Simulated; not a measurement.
**SrO (charge −0.2): single-point calculation**

SrO (P6₃mc, 4 atoms in the cell, total charge −0.2), computed with DFT PBE, scalar-relativistic, plane waves, PAW, no spin polarisation.

The structure derives from a Materials Project entry. Figures and captions count atoms from 1; the log counts them from 0 in places.

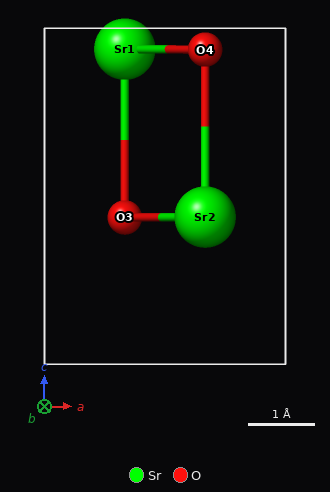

**Figure 1.** The structure (ball-and-stick view of the cell of the calculation, along the b axis; atoms are numbered from 1 in the order of the input).

**Results in brief**

| quantity | value |
| --- | --- |
| outcome | converged |
| space group (tolerance 0.01 Å) | P6₃mc (186) |
| electrons treated | 32.200 |
| free energy | −8227.1926 eV |
| Fermi energy | 9.531 eV |
| gap on the k-point mesh | none (metallic) |
| pressure | −0.41 GPa |
| largest force (length of the vector) | 0.012 eV/Å |
| hardware | 1 thread of Intel Xeon @ 2.90GHz (Ice Lake), 192 GiB of memory available, shared host |
| wall time | 30 s |
| peak memory | 0.44 GiB |

**Input**
```yaml
crystal:
  lattice:
    - [4.2754662656, 0.0, 0.0]
    - [-2.1377331328, 3.702662399, 0.0]
    - [0.0, 0.0, 5.15559499]
  atoms:
    - { symbol: Sr, position: [0.33333333, 0.66666667, 0.9381277] }
    - { symbol: Sr, position: [0.66666667, 0.33333333, 0.4381277] }
    - { symbol: O, position: [0.33333333, 0.66666667, 0.4368723] }
    - { symbol: O, position: [0.66666667, 0.33333333, 0.9368723] }
total_charge: -0.2
basis:
  ecutwfc: 420
  fft_grid_basis: typed
kpoints:
  mp_grid: { grid: [9, 9, 6] }
hamiltonian:
  xc: pbe
scf:
  occupations: { method: gaussian, width: 0.05 }
output:
  forces: true
  stress: true
  eigenvalues: true
  bader: true
  write_density: true
  volumetric_format: npy
```

Run as:
```bash
dft run input.yaml --threads 1 --pin off --max-ram 2560MiB --backend cpu --events-out ev --progress --plain --runs-dir out
```

**What the program printed**
```
Engine: dft, x86_64-unknown-linux-gnu
Pseudopotentials: kind: paw
Pseudopotential: Sr, paw, valence charge 10, recommended cutoff 420 eV (normal), Sr.paw
Pseudopotential: O, paw, valence charge 6, recommended cutoff 420 eV (normal), O.paw
Functional definition: PBE
  parameter kappa = 0.804
  parameter beta = 0.06672455060314922
  exchange = pbe_x(kappa = kappa, mu = beta*pi^2/3)
  correlation = pbe_c(beta = beta)
Crystal: 4 atoms, lattice volume = 81.616 Å³
Basis set: ecut = 420 eV, 1607 PW (Γ), exchange–correlation on 60×60×72 points (8 copies of the dense FFT grid, shifted against one another)
Bands: 21, of which v1, the nominal top of the filled ones, is band 16 counted from 1 (15 counted from 0)
Symmetry: 12 space group operations
Space group: P63mc (ITA 186), of the structure as read, at distance tolerance 4.3e-5 Å
k-points: 48 of 486 (time reversal used)
Non-local potential: Sr, projectors of the file, l = 0: 3, l = 1: 2, l = 2: 2
Non-local potential: O, projectors of the file, l = 0: 2, l = 1: 2, l = 2: 1
PAW form: soft (Blöchl's): semilocal exchange-correlation on the pseudo side does not see the compensation charge
PAW one-centre angular grid: Sr, 110 points (default); XC on 64 Gauss nodes
PAW one-centre angular grid: O, 110 points (default); XC on 64 Gauss nodes
Initial density: superposition of atomic densities (neutral atoms scaled as one to the charged cell's electrons: chi_scale 0, normalization atom), corrected by the library's trained network
Initial wavefunctions: pseudopotential atomic-orbital guess
Functional: x = pbe(κ = 0.804, μ = 0.2195149727645171), c = pbe(β = 0.06672455060314922)
SCF iter   1: F=—  HF=-8227.230844 eV  |F-HF|=—  |Δ(HF+E_count)|=         —  Δρ=1.45e-2  dr2=2.00e-1  ethr=1.77e-3  ⟨swp⟩=9.4  Hψ=6690  notcnv=0
preconditioner: auto → LDOS  [metal: Δε(μ)=0.012 eV  Ē_g=14.634 eV  σ=0.050 eV  W_gap=0.14  n_scr=20 (ndim 8)  ℏωp=21.8 eV  f_vac=0.112  D(μ)=1.53/eV (n_scr^D=8)  β→1.0]
SCF iter   2: F=—  HF=-8227.183962 eV  |F-HF|=—  |Δ(HF+E_count)|=   4.69e-2  Δρ=7.20e-3  dr2=2.87e-2  ethr=6.22e-4  ⟨swp⟩=3.3  Hψ=2373  notcnv=0  defer=34
SCF iter   3: F=—  HF=-8227.190076 eV  |F-HF|=—  |Δ(HF+E_count)|=   6.11e-3  Δρ=2.89e-3  dr2=8.18e-3  ethr=8.91e-5  ⟨swp⟩=2.7  Hψ=1922  notcnv=0  defer=34
SCF iter   4: F=—  HF=-8227.192349 eV  |F-HF|=—  |Δ(HF+E_count)|=   2.27e-3  Δρ=9.62e-4  dr2=1.09e-3  ethr=2.54e-5  ⟨swp⟩=2.0  Hψ=1482  notcnv=0  defer=34
SCF iter   5: F=—  HF=-8227.192522 eV  |F-HF|=—  |Δ(HF+E_count)|=   1.73e-4  Δρ=2.25e-4  dr2=7.11e-5  ethr=3.40e-6  ⟨swp⟩=2.4  Hψ=1751  notcnv=0  defer=34
SCF iter   6: F=—  HF=-8227.192646 eV  |F-HF|=—  |Δ(HF+E_count)|=   1.23e-4  Δρ=3.78e-5  dr2=1.06e-6  ethr=2.21e-7  ⟨swp⟩=2.1  Hψ=1679  notcnv=0  defer=34
SCF iter   7: F=-8227.192649 eV  HF=-8227.192649 eV  |F-HF|=3.31e-8  |Δ(HF+E_count)|=   3.06e-6  Δρ=5.21e-6  dr2=2.04e-8  ethr=3.11e-10  ⟨swp⟩=11.0  Hψ=6209  notcnv=0
SCF 1 converged in 7 iterations: F = -8227.192649 eV  dr2 = 2.04e-8
  greatest PAW one-centre occupation: 0.987 electrons in one spin orbital (limit 2), on the Sr atom at site 1 (counted from 0), in its partial waves of l = 0
SCF converged after 7 iterations
Free energy (F): -8227.192649 eV
Harris-Foulkes:  -8227.192649 eV  (|F-HF|=3.31e-8)
Internal energy: -8227.190833 eV  (E = F + TS)
E sigma→0 (E₀):  -8227.191741 eV
Entropy (-TS):   -0.001816 eV (-0.454 meV/atom)
Fermi energy:    9.530818 eV
--- Per-component energies (eV) ---
  E_band       = -180.218575
  E_kinetic    = 847.346144
  E_local      = -2096.119466  (includes V_loc(G=0)·N_el)
  E_nonlocal   = 500.980344
  E_hartree    = 619.453153
  E_xc         = -499.639182
  E_vxc        = -519.443035  (∫ρ·V_xc dr)
  E_paw        = -5704.801153  (= ΣΔE_a)
  E_vpaw       = -151.896384  (= ΣTr[D̂ρ^β])
  E_aug_tail   = 0.004797  (compensation charges beyond the density's cutoff)
  E_ewald      = -1894.415471
  E_smearing   = -0.001816  (= −TS)
  E_closure    = -0.000000  (closes the sum)
  E_deformation_potential = -3.124045  (in the stress; not in F)
  Σ components = -8227.192649   (vs F -8227.192649, Δ=0.00e0)
--- Forces (eV/Å), atoms counted from 1 ---
  atom   1  Sr     0.00000000    -0.00000000    -0.01227842
  atom   2  Sr    -0.00000000     0.00000000    -0.01227842
  atom   3  O      0.00000000    -0.00000000     0.01227952
  atom   4  O      0.00000000     0.00000000     0.01227952
  max |Σ_I F_I| component: 2.20e-6 eV/Å
--- Stress (GPa, compression-positive) ---
       -0.277041       0.000000      -0.000000
        0.000000      -0.277041       0.000000
        0.000000       0.000000      -0.686622
  P = ⅓ Tr σ = -0.4136 GPa (-4.136 kbar)
--- Band table (eV; the first three rows and the last of 48) ---
  k-point 0: bands = ["-26.4444", "-26.2787", "-9.1211", "-9.1183", "-8.9863", "-8.5802", "-8.5802", "-8.2853", "-8.2853", "-8.1084", "4.8650", "4.8650", "5.0313", "5.0313", "5.5649", "5.8842", "8.3623", "12.0301", "12.0301", "12.9398", "13.9481"]
  k-point 1: bands = ["-26.4332", "-26.2897", "-9.5291", "-9.3430", "-8.5604", "-8.5604", "-8.4683", "-8.3049", "-8.3049", "-7.8828", "4.8448", "4.8448", "4.9924", "4.9924", "5.3375", "5.5000", "8.6503", "12.1832", "12.3066", "12.3066", "14.4666"]
  k-point 2: bands = ["-26.4026", "-26.3197", "-9.8028", "-9.6701", "-8.5062", "-8.5062", "-8.3587", "-8.3587", "-7.9229", "-7.5990", "4.8158", "4.8158", "4.8868", "4.8936", "4.9049", "4.9049", "9.2606", "11.0562", "13.0069", "13.0069", "14.2439"]
  k-point 47: bands = ["-26.3400", "-26.3400", "-10.5726", "-10.5726", "-8.6011", "-8.6011", "-8.1549", "-8.1549", "-6.9370", "-6.9370", "4.3063", "4.3063", "5.0658", "5.0658", "5.4998", "5.4998", "10.1320", "10.1320", "13.4615", "13.4615", "13.7652"]
--- Bader charges: 4 sites ---
  site symbol  charge [e]  shift [e]
     0     Sr      1.4407     0.0002
     1     Sr      1.4407     0.0002
     2      O     -1.5407     0.0002
     3      O     -1.5407     0.0002
  estimated error of the sums over rays = 1.2e-4 e
```
